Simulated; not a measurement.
## Y (P6_3/mmc, 2 atoms in the cell): in-plane stress against strain, fitted and tested on a withheld row

System: Y (P6_3/mmc, 2 atoms in the cell), 2 Y in the cell. From the study “Y (P6_3/mmc, 2 atoms in the cell) under biaxial strain in the (0001) plane, that of a and b”.

Method: DFT LDA, scalar-relativistic, plane waves, PAW; PAW set soft_1. Settings shared by all rows: cutoff 420 eV, 15×15×8 k-mesh. The PAW files were made for PBE; the program adapts parts of them to the functional of the run, but their partial waves stay those of PBE, an approximation that was not tested in this session. Only the zone centre was solved, so an instability at another wavevector cannot show here.

Stress is positive in compression; energies are extrapolated to zero smearing, and E0 is that at rest; the edges not held and the atoms are relaxed in each cell; all runs use 15×15×8 k points and Methfessel-Paxton smearing of 0.2 eV.

Results; the value marked ? is withheld:

| strain (%) | in-plane stress (GPa) |
| --- | --- |
| -4 | 3.499 |
| -3 | ? |
| -2 | 1.688 |
| -1 | 0.842 |
| 0 | 0.001 |
| 1 | -0.850 |
| 2 | -1.701 |
| 3 | -2.538 |
| 4 | -3.348 |

Q: What in-plane stress should the row at strain = -3 % hold? Fit a suitable law to the other rows.

**Law.** Hooke's law makes the stress proportional to the strain at first, and higher-order elasticity bends the line, so a cubic is fitted; stress is positive in compression. In symbols, σ = c0 + c1 x + c2 x² + c3 x³, x in %, with in-plane stress in GPa.

**Fit.** Least squares on 8 rows gives c0 = -0.014404, c1 = -0.84727, c2 = 0.0052055 and c3 = -5.7164e-4.

| strain (%) | computed | fit | computed − fit |
| --- | --- | --- | --- |
| -4 | 3.499 | 3.4945 | 0.0045 |
| -2 | 1.688 | 1.7055 | -0.0175 |
| -1 | 0.842 | 0.8386 | 0.0034 |
| 0 | 0.001 | -0.0144 | 0.0154 |
| 1 | -0.850 | -0.8570 | 0.0070 |
| 2 | -1.701 | -1.6927 | -0.0083 |
| 3 | -2.538 | -2.5248 | -0.0132 |
| 4 | -3.348 | -3.3568 | 0.0088 |

The slope at zero strain gives a biaxial modulus of −100 c1 = 84.7 GPa in the (0001) plane, that of a and b.

**Prediction.** At strain = -3 % the law predicts 2.5897 GPa. The computed value is 2.565 GPa, 0.0247 below the prediction (1.0 % of it). The row lies between fitted rows, so this is an interpolation. The miss is 2.3 times the rms residual of the fit, 0.0109.

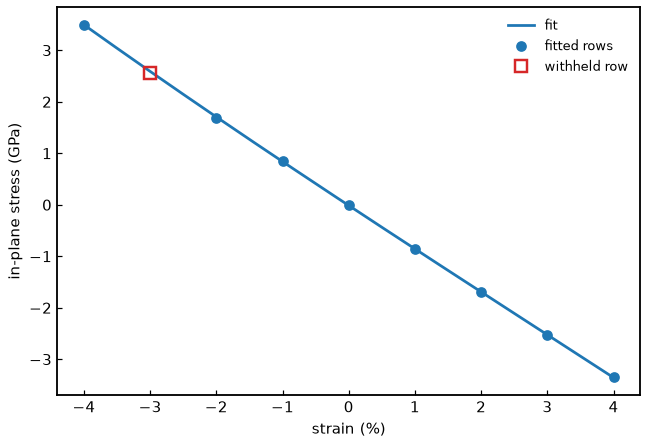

The rows, the fitted law and the withheld row.

Wall times in the study that this comes from, which may hold more runs than are used here (LDA, Y, 2 atoms, k-mesh 15×15×8, cutoff 420 eV), all on 4 threads of AMD EPYC (Zen 3), shared host:

| run | runs | wall time |
| --- | --- | --- |
| cell relaxation | 11 | 7 to 16 s each |
| DFPT phonons | 9 | 31 to 43 s each |

[Hosts, paths, dates, database ids (printed as entryN), source tags and the programs' standing remarks are cut or masked in the printed files.]
